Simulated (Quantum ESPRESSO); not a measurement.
## Band-structure run, with input and output: AlNi (part 1 of 2)

System: AlNi (Pm-3m, 2 atoms in the cell).
Method: Kohn-Sham DFT of a periodic cell, PBEsol, GBRV 1.5 PBEsol, spin-polarised (Quantum ESPRESSO 7.5).

The structure derives from an entry of the Crystallography Open Database.

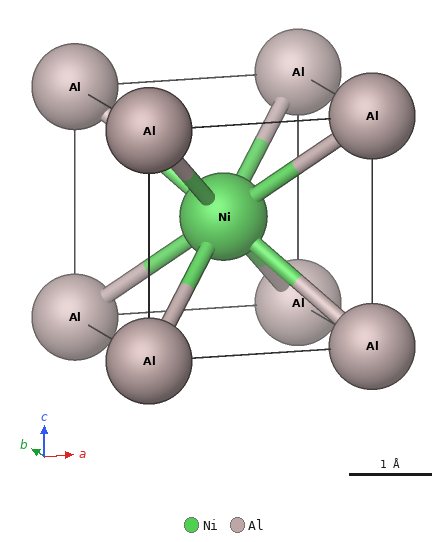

Fig. 1: The input geometry (ball-and-stick view of the cell of the calculation, seen slightly off an axis). An atom can appear more than once, as a periodic image. Near neighbours in the periodic cell (some may lie outside the picture): Ni has 8 Al at 2.50 Å; Al has 8 Ni at 2.50 Å.

Input
```
&CONTROL
  calculation = 'scf'
  prefix = 'pwscf'
  outdir = './tmp'
  pseudo_dir = './pseudo'
  tprnfor = .true.
  tstress = .true.
  disk_io = 'low'
/
&SYSTEM
  ibrav = 0
  nat = 2
  ntyp = 2
  ecutwfc = 45
  ecutrho = 360
  nbnd = 20
  occupations = 'smearing'
  smearing = 'fd'
  degauss = 0.00367493
  nspin = 2
  starting_magnetization(1) = 0.0556
  starting_magnetization(2) = 0
/
&ELECTRONS
  conv_thr = 4d-10
  electron_maxstep = 120
  mixing_beta = 0.3
/
ATOMIC_SPECIES
Ni    58.6934 ni_pbesol_v1.4.uspp.F.UPF
Al    26.9815 al_pbesol_v1.uspp.F.UPF
CELL_PARAMETERS bohr
   5.4443009650    0.0000000000    0.0000000000
   0.0000000000    5.4443009650    0.0000000000
   0.0000000000    0.0000000000    5.4443009650
ATOMIC_POSITIONS bohr
Ni     2.7221504825    2.7221504825    2.7221504825
Al     0.0000000000    0.0000000000    0.0000000000
K_POINTS automatic
9 9 9 0 0 0
```

File bands.in
```
&CONTROL
  calculation = 'bands'
  prefix = 'pwscf'
  outdir = './tmp'
  pseudo_dir = './pseudo'
  disk_io = 'low'
  verbosity = 'high'
/
&SYSTEM
  ibrav = 0
  nat = 2
  ntyp = 2
  ecutwfc = 45
  ecutrho = 360
  nbnd = 20
  occupations = 'smearing'
  smearing = 'fd'
  degauss = 0.00367493
  nspin = 2
  starting_magnetization(1) = 0.0556
  starting_magnetization(2) = 0
/
&ELECTRONS
  conv_thr = 1d-08
  electron_maxstep = 120
  mixing_beta = 0.3
  diago_full_acc = .true.
  startingwfc = 'random'
/
ATOMIC_SPECIES
Ni    58.6934 ni_pbesol_v1.4.uspp.F.UPF
Al    26.9815 al_pbesol_v1.uspp.F.UPF
CELL_PARAMETERS bohr
   5.4443009650    0.0000000000    0.0000000000
   0.0000000000    5.4443009650    0.0000000000
   0.0000000000    0.0000000000    5.4443009650
ATOMIC_POSITIONS bohr
Ni     2.7221504825    2.7221504825    2.7221504825
Al     0.0000000000    0.0000000000    0.0000000000
K_POINTS crystal
60
 0.0000000000  0.0000000000  0.0000000000 1
 0.0000000000  0.0714285714  0.0000000000 1
 0.0000000000  0.1428571429  0.0000000000 1
 0.0000000000  0.2142857143  0.0000000000 1
 0.0000000000  0.2857142857  0.0000000000 1
 0.0000000000  0.3571428571  0.0000000000 1
 0.0000000000  0.4285714286  0.0000000000 1
 0.0000000000  0.5000000000  0.0000000000 1
 0.0714285714  0.5000000000  0.0000000000 1
 0.1428571429  0.5000000000  0.0000000000 1
 0.2142857143  0.5000000000  0.0000000000 1
 0.2857142857  0.5000000000  0.0000000000 1
 0.3571428571  0.5000000000  0.0000000000 1
 0.4285714286  0.5000000000  0.0000000000 1
 0.5000000000  0.5000000000  0.0000000000 1
 0.4545454545  0.4545454545  0.0000000000 1
 0.4090909091  0.4090909091  0.0000000000 1
 0.3636363636  0.3636363636  0.0000000000 1
 0.3181818182  0.3181818182  0.0000000000 1
 0.2727272727  0.2727272727  0.0000000000 1
 0.2272727273  0.2272727273  0.0000000000 1
 0.1818181818  0.1818181818  0.0000000000 1
 0.1363636364  0.1363636364  0.0000000000 1
 0.0909090909  0.0909090909  0.0000000000 1
 0.0454545455  0.0454545455  0.0000000000 1
 0.0000000000  0.0000000000  0.0000000000 1
 0.0357142857  0.0357142857  0.0357142857 1
 0.0714285714  0.0714285714  0.0714285714 1
 0.1071428571  0.1071428571  0.1071428571 1
 0.1428571429  0.1428571429  0.1428571429 1
 0.1785714286  0.1785714286  0.1785714286 1
 0.2142857143  0.2142857143  0.2142857143 1
 0.2500000000  0.2500000000  0.2500000000 1
 0.2857142857  0.2857142857  0.2857142857 1
 0.3214285714  0.3214285714  0.3214285714 1
 0.3571428571  0.3571428571  0.3571428571 1
 0.3928571429  0.3928571429  0.3928571429 1
 0.4285714286  0.4285714286  0.4285714286 1
 0.4642857143  0.4642857143  0.4642857143 1
 0.5000000000  0.5000000000  0.5000000000 1
 0.4545454545  0.5000000000  0.4545454545 1
 0.4090909091  0.5000000000  0.4090909091 1
 0.3636363636  0.5000000000  0.3636363636 1
 0.3181818182  0.5000000000  0.3181818182 1
 0.2727272727  0.5000000000  0.2727272727 1
 0.2272727273  0.5000000000  0.2272727273 1
 0.1818181818  0.5000000000  0.1818181818 1
 0.1363636364  0.5000000000  0.1363636364 1
 0.0909090909  0.5000000000  0.0909090909 1
 0.0454545455  0.5000000000  0.0454545455 1
 0.0000000000  0.5000000000  0.0000000000 1
 0.5000000000  0.5000000000  0.0000000000 1
 0.5000000000  0.5000000000  0.0625000000 1
 0.5000000000  0.5000000000  0.1250000000 1
 0.5000000000  0.5000000000  0.1875000000 1
 0.5000000000  0.5000000000  0.2500000000 1
 0.5000000000  0.5000000000  0.3125000000 1
 0.5000000000  0.5000000000  0.3750000000 1
 0.5000000000  0.5000000000  0.4375000000 1
 0.5000000000  0.5000000000  0.5000000000 1
```

Run on 2 threads of Intel Xeon @ 2.50GHz (Skylake/Cascade Lake), 189 GiB of memory available, shared host.

Launch command:
```bash
OMP_NUM_THREADS=1 mpirun -n 2 pw.x -nk 2 -in pw.in > pw.out
OMP_NUM_THREADS=1 mpirun -n 2 pw.x -nk 2 -in bands.in > bands.out
```

Log
```
This program is part of the open-source Quantum ESPRESSO suite
     for quantum simulation of materials; please cite
         "P. Giannozzi et al., J. Phys.:Condens. Matter 21 395502 (2009);
         "P. Giannozzi et al., J. Phys.:Condens. Matter 29 465901 (2017);
         "P. Giannozzi et al., J. Chem. Phys. 152 154105 (2020);
          URL
     in publications or presentations arising from this work. More details at

     Message from routine setup:
     using ibrav=0 with symmetry is DISCOURAGED, use correct ibrav instead

     K-points division:     npool     =       2
     Subspace diagonalization in iterative solution of the eigenvalue problem:
     a serial algorithm will be used

     G-vector sticks info
     --------------------
     sticks:   dense  smooth     PW     G-vecs:    dense   smooth      PW
     Sum         853     421    137                18805     6619    1213

     Using Slab Decomposition

     bravais-lattice index     =            0
     lattice parameter (alat)  =       5.4443  a.u.
     unit-cell volume          =     161.3713 (a.u.)^3
     number of atoms/cell      =            2
     number of atomic types    =            2
     number of electrons       =        21.00
     number of Kohn-Sham states=           20
     kinetic-energy cutoff     =      45.0000  Ry
     charge density cutoff     =     360.0000  Ry
     scf convergence threshold =      4.0E-10
     mixing beta               =       0.3000
     number of iterations used =            8  plain     mixing
     Exchange-correlation= SLA  PW   PSX  PSC
                           (   1   4  10   8   0   0   0)

     celldm(1)=   5.444301  celldm(2)=   0.000000  celldm(3)=   0.000000
     celldm(4)=   0.000000  celldm(5)=   0.000000  celldm(6)=   0.000000

     crystal axes: (cart. coord. in units of alat)
               a(1) = (   1.000000   0.000000   0.000000 )
               a(2) = (   0.000000   1.000000   0.000000 )
               a(3) = (   0.000000   0.000000   1.000000 )

     reciprocal axes: (cart. coord. in units 2 pi/alat)
               b(1) = (  1.000000  0.000000  0.000000 )
               b(2) = (  0.000000  1.000000  0.000000 )
               b(3) = (  0.000000  0.000000  1.000000 )

     PseudoPot. # 1 for Ni read from file:
     ni_pbesol_v1.4.uspp.F.UPF
     Pseudo is Ultrasoft + core correction, Zval = 18.0
     Generated by new atomic code, or converted to UPF format
     Using radial grid of  865 points,  6 beta functions with:
                l(1) =   0
                l(2) =   0
                l(3) =   1
                l(4) =   1
                l(5) =   2
                l(6) =   2
     Q(r) pseudized with 10 coefficients,  rinner =    0.980   0.980   0.980
                                                       0.980   0.980

     PseudoPot. # 2 for Al read from file:
     al_pbesol_v1.uspp.F.UPF
     Pseudo is Ultrasoft + core correction, Zval =  3.0
     Generated by new atomic code, or converted to UPF format
     Using radial grid of  893 points,  3 beta functions with:
                l(1) =   0
                l(2) =   1
                l(3) =   2
     Q(r) pseudized with  8 coefficients,  rinner =    0.900   0.900   0.900
                                                       0.900   0.900

     atomic species   valence    mass     pseudopotential
     Ni               18.00    58.69340     Ni( 1.00)
     Al                3.00    26.98150     Al( 1.00)

     Starting magnetic structure
     atomic species   magnetization
     Ni              0.056
     Al              0.000

     48 Sym. Ops., with inversion, found

   Cartesian axes

     site n.     atom                  positions (alat units)
         1        Ni     tau(   1) = (   0.5000000   0.5000000   0.5000000  )
         2        Al     tau(   2) = (   0.0000000   0.0000000   0.0000000  )

     number of k points=    35  Fermi-Dirac smearing, width (Ry)=  0.0037
                       cart. coord. in units 2pi/alat
        k(    1) = (   0.0000000   0.0000000   0.0000000), wk =   0.0013717
        k(    2) = (   0.0000000   0.0000000   0.1111111), wk =   0.0082305
        k(    3) = (   0.0000000   0.0000000   0.2222222), wk =   0.0082305
        k(    4) = (   0.0000000   0.0000000   0.3333333), wk =   0.0082305
        k(    5) = (   0.0000000   0.0000000   0.4444444), wk =   0.0082305
        k(    6) = (   0.0000000   0.1111111   0.1111111), wk =   0.0164609
        k(    7) = (   0.0000000   0.1111111   0.2222222), wk =   0.0329218
        k(    8) = (   0.0000000   0.1111111   0.3333333), wk =   0.0329218
        k(    9) = (   0.0000000   0.1111111   0.4444444), wk =   0.0329218
        k(   10) = (   0.0000000   0.2222222   0.2222222), wk =   0.0164609
        k(   11) = (   0.0000000   0.2222222   0.3333333), wk =   0.0329218
        k(   12) = (   0.0000000   0.2222222   0.4444444), wk =   0.0329218
        k(   13) = (   0.0000000   0.3333333   0.3333333), wk =   0.0164609
        k(   14) = (   0.0000000   0.3333333   0.4444444), wk =   0.0329218
        k(   15) = (   0.0000000   0.4444444   0.4444444), wk =   0.0164609
        k(   16) = (   0.1111111   0.1111111   0.1111111), wk =   0.0109739
        k(   17) = (   0.1111111   0.1111111   0.2222222), wk =   0.0329218
        k(   18) = (   0.1111111   0.1111111   0.3333333), wk =   0.0329218
        k(   19) = (   0.1111111   0.1111111   0.4444444), wk =   0.0329218
        k(   20) = (   0.1111111   0.2222222   0.2222222), wk =   0.0329218
        k(   21) = (   0.1111111   0.2222222   0.3333333), wk =   0.0658436
        k(   22) = (   0.1111111   0.2222222   0.4444444), wk =   0.0658436
        k(   23) = (   0.1111111   0.3333333   0.3333333), wk =   0.0329218
        k(   24) = (   0.1111111   0.3333333   0.4444444), wk =   0.0658436
        k(   25) = (   0.1111111   0.4444444   0.4444444), wk =   0.0329218
        k(   26) = (   0.2222222   0.2222222   0.2222222), wk =   0.0109739
        k(   27) = (   0.2222222   0.2222222   0.3333333), wk =   0.0329218
        k(   28) = (   0.2222222   0.2222222   0.4444444), wk =   0.0329218
        k(   29) = (   0.2222222   0.3333333   0.3333333), wk =   0.0329218
        k(   30) = (   0.2222222   0.3333333   0.4444444), wk =   0.0658436
        k(   31) = (   0.2222222   0.4444444   0.4444444), wk =   0.0329218
        k(   32) = (   0.3333333   0.3333333   0.3333333), wk =   0.0109739
        k(   33) = (   0.3333333   0.3333333   0.4444444), wk =   0.0329218
        k(   34) = (   0.3333333   0.4444444   0.4444444), wk =   0.0329218
        k(   35) = (   0.4444444   0.4444444   0.4444444), wk =   0.0109739

     Dense  grid:    18805 G-vectors     FFT dimensions: (  36,  36,  36)

     Smooth grid:     6619 G-vectors     FFT dimensions: (  24,  24,  24)

     Check: negative core charge=   -0.000003
     Generating pointlists ...
     new r_m :   0.3572 (alat units)  1.9449 (a.u.) for type    1
     new r_m :   0.3572 (alat units)  1.9449 (a.u.) for type    2

     Initial potential from superposition of free atoms

     starting charge      18.9976, renormalised to      21.0000
     Starting wfcs are   17 randomized atomic wfcs +    3 random wfcs

     Self-consistent Calculation

     iteration #  1     ecut=    45.00 Ry     beta= 0.30
     Davidson diagonalization with overlap
     ethr =  1.00E-02,  avg # of iterations =  6.6

     total energy              =    -334.38044250 Ry
     estimated scf accuracy    <      54.73050783 Ry

     total magnetization       =     0.05 Bohr mag/cell
     absolute magnetization    =     0.08 Bohr mag/cell

     iteration #  2     ecut=    45.00 Ry     beta= 0.30
     Davidson diagonalization with overlap
     ethr =  1.00E-02,  avg # of iterations =  3.0

     total energy              =    -349.39715287 Ry
     estimated scf accuracy    <      12.52715537 Ry

     total magnetization       =     0.02 Bohr mag/cell
     absolute magnetization    =     0.04 Bohr mag/cell

     iteration #  3     ecut=    45.00 Ry     beta= 0.30
     Davidson diagonalization with overlap
     ethr =  1.00E-02,  avg # of iterations =  2.0

     total energy              =    -349.92071338 Ry
     estimated scf accuracy    <       1.90379151 Ry

     total magnetization       =     0.06 Bohr mag/cell
     absolute magnetization    =     0.07 Bohr mag/cell

     iteration #  4     ecut=    45.00 Ry     beta= 0.30
     Davidson diagonalization with overlap
     ethr =  9.07E-03,  avg # of iterations =  1.0

     total energy              =    -350.04587265 Ry
     estimated scf accuracy    <       0.56107255 Ry

     total magnetization       =     0.08 Bohr mag/cell
     absolute magnetization    =     0.12 Bohr mag/cell

     iteration #  5     ecut=    45.00 Ry     beta= 0.30
     Davidson diagonalization with overlap
     ethr =  2.67E-03,  avg # of iterations =  2.0

     total energy              =    -349.55190716 Ry
     estimated scf accuracy    <       1.84090685 Ry

     total magnetization       =     0.03 Bohr mag/cell
     absolute magnetization    =     0.05 Bohr mag/cell

     iteration #  6     ecut=    45.00 Ry     beta= 0.30
     Davidson diagonalization with overlap
     ethr =  2.67E-03,  avg # of iterations =  2.0

     total energy              =    -349.87941711 Ry
     estimated scf accuracy    <       0.15498237 Ry

     total magnetization       =     0.07 Bohr mag/cell
     absolute magnetization    =     0.10 Bohr mag/cell

     iteration #  7     ecut=    45.00 Ry     beta= 0.30
     Davidson diagonalization with overlap
     ethr =  7.38E-04,  avg # of iterations =  1.1

     total energy              =    -349.85168629 Ry
     estimated scf accuracy    <       0.20090117 Ry

     total magnetization       =     0.08 Bohr mag/cell
     absolute magnetization    =     0.11 Bohr mag/cell

     iteration #  8     ecut=    45.00 Ry     beta= 0.30
     Davidson diagonalization with overlap
     ethr =  7.38E-04,  avg # of iterations =  1.0

     total energy              =    -349.84405522 Ry
     estimated scf accuracy    <       0.04964438 Ry

     total magnetization       =     0.04 Bohr mag/cell
     absolute magnetization    =     0.07 Bohr mag/cell

     iteration #  9     ecut=    45.00 Ry     beta= 0.30
     Davidson diagonalization with overlap
     ethr =  2.36E-04,  avg # of iterations =  1.2

     total energy              =    -349.84758455 Ry
     estimated scf accuracy    <       0.00278572 Ry

     total magnetization       =     0.01 Bohr mag/cell
     absolute magnetization    =     0.03 Bohr mag/cell

     iteration # 10     ecut=    45.00 Ry     beta= 0.30
     Davidson diagonalization with overlap
     ethr =  1.33E-05,  avg # of iterations =  2.6

     total energy              =    -349.84799784 Ry
     estimated scf accuracy    <       0.00038553 Ry

     total magnetization       =     0.01 Bohr mag/cell
     absolute magnetization    =     0.02 Bohr mag/cell

     iteration # 11     ecut=    45.00 Ry     beta= 0.30
     Davidson diagonalization with overlap
     ethr =  1.84E-06,  avg # of iterations =  1.4

     total energy              =    -349.84794639 Ry
     estimated scf accuracy    <       0.00071202 Ry

     total magnetization       =     0.00 Bohr mag/cell
     absolute magnetization    =     0.01 Bohr mag/cell

     iteration # 12     ecut=    45.00 Ry     beta= 0.30
     Davidson diagonalization with overlap
     ethr =  1.84E-06,  avg # of iterations =  1.0

     total energy              =    -349.84791951 Ry
     estimated scf accuracy    <       0.00026462 Ry

     total magnetization       =     0.00 Bohr mag/cell
     absolute magnetization    =     0.00 Bohr mag/cell

     iteration # 13     ecut=    45.00 Ry     beta= 0.30
     Davidson diagonalization with overlap
     ethr =  1.26E-06,  avg # of iterations =  1.0

     total energy              =    -349.84792324 Ry
     estimated scf accuracy    <       0.00003672 Ry

     total magnetization       =     0.00 Bohr mag/cell
     absolute magnetization    =     0.00 Bohr mag/cell

     iteration # 14     ecut=    45.00 Ry     beta= 0.30
     Davidson diagonalization with overlap
     ethr =  1.75E-07,  avg # of iterations =  1.0

     total energy              =    -349.84792666 Ry
     estimated scf accuracy    <       0.00000041 Ry

     total magnetization       =    -0.00 Bohr mag/cell
     absolute magnetization    =     0.00 Bohr mag/cell

     iteration # 15     ecut=    45.00 Ry     beta= 0.30
     Davidson diagonalization with overlap
     ethr =  1.96E-09,  avg # of iterations =  1.4

     total energy              =    -349.84792653 Ry
     estimated scf accuracy    <       0.00000061 Ry

     total magnetization       =    -0.00 Bohr mag/cell
     absolute magnetization    =     0.00 Bohr mag/cell

     iteration # 16     ecut=    45.00 Ry     beta= 0.30
     Davidson diagonalization with overlap
     ethr =  1.96E-09,  avg # of iterations =  2.0

     total energy              =    -349.84792662 Ry
     estimated scf accuracy    <       0.00000002 Ry

     total magnetization       =     0.00 Bohr mag/cell
     absolute magnetization    =     0.00 Bohr mag/cell

     iteration # 17     ecut=    45.00 Ry     beta= 0.30
     Davidson diagonalization with overlap
     ethr =  7.78E-11,  avg # of iterations =  1.8

     total energy              =    -349.84792662 Ry
     estimated scf accuracy    <          8.9E-10 Ry

     total magnetization       =     0.00 Bohr mag/cell
     absolute magnetization    =     0.00 Bohr mag/cell

     iteration # 18     ecut=    45.00 Ry     beta= 0.30
     Davidson diagonalization with overlap
     ethr =  4.24E-12,  avg # of iterations =  1.6

     Magnetic moment per site  (integrated on atomic sphere of radius R)
     atom   1 (R=0.357)  charge= 16.8201  magn=  0.0000
     atom   2 (R=0.357)  charge=  1.2394  magn=  0.0000

     End of self-consistent calculation

 ------ SPIN UP ------------

          k = 0.0000 0.0000 0.0000 (   799 PWs)   bands (ev):

   -89.3596 -49.9113 -49.9113 -49.9113   2.4891  10.4431  10.4431  12.1454
    12.1454  12.1454  19.1287  19.1287  19.1287  21.8489  21.8489  27.1166
    34.4849  34.4849  34.4849  36.9580

          k = 0.0000 0.0000 0.1111 (   807 PWs)   bands (ev):

   -89.3594 -49.9140 -49.9111 -49.9111   2.7169  10.4187  10.4949  12.0482
    12.0482  12.1554  17.2971  19.4274  19.4274  21.8614  23.4082  27.9412
    32.4441  32.4441  34.5065  34.5160

          k = 0.0000 0.0000 0.2222 (   812 PWs)   bands (ev):

   -89.3590 -49.9209 -49.9105 -49.9105   3.3924  10.1878  10.6295  11.8208
    11.8208  12.1811  14.9614  20.2629  20.2629  21.8970  24.9400  29.7419
    29.7419  30.4938  32.0101  33.5562

          k = 0.0000 0.0000 0.3333 (   824 PWs)   bands (ev):

   -89.3585 -49.9287 -49.9099 -49.9099   4.4895   9.2791  10.7890  11.5883
    11.5883  12.2105  13.5228  21.5170  21.5170  21.9459  26.0979  27.2760
    27.2760  30.2125  31.1455  34.2397

          k = 0.0000 0.0000 0.4444 (   824 PWs)   bands (ev):

   -89.3582 -49.9338 -49.9095 -49.9095   5.9537   7.6651  10.8973  11.4483
    11.4483  12.2298  13.0741  21.9845  23.0699  23.0699  25.1350  25.1350
    27.3200  29.2653  29.2742  34.6858

          k = 0.0000 0.1111 0.1111 (   812 PWs)   bands (ev):
```

Cost: the PBEsol band structure behind this (2 atoms in its input) took 51 s (wall time) on 2 MPI ranks of Intel Xeon at 2.5 GHz (Skylake/Cascade Lake). The machine was shared with other jobs.
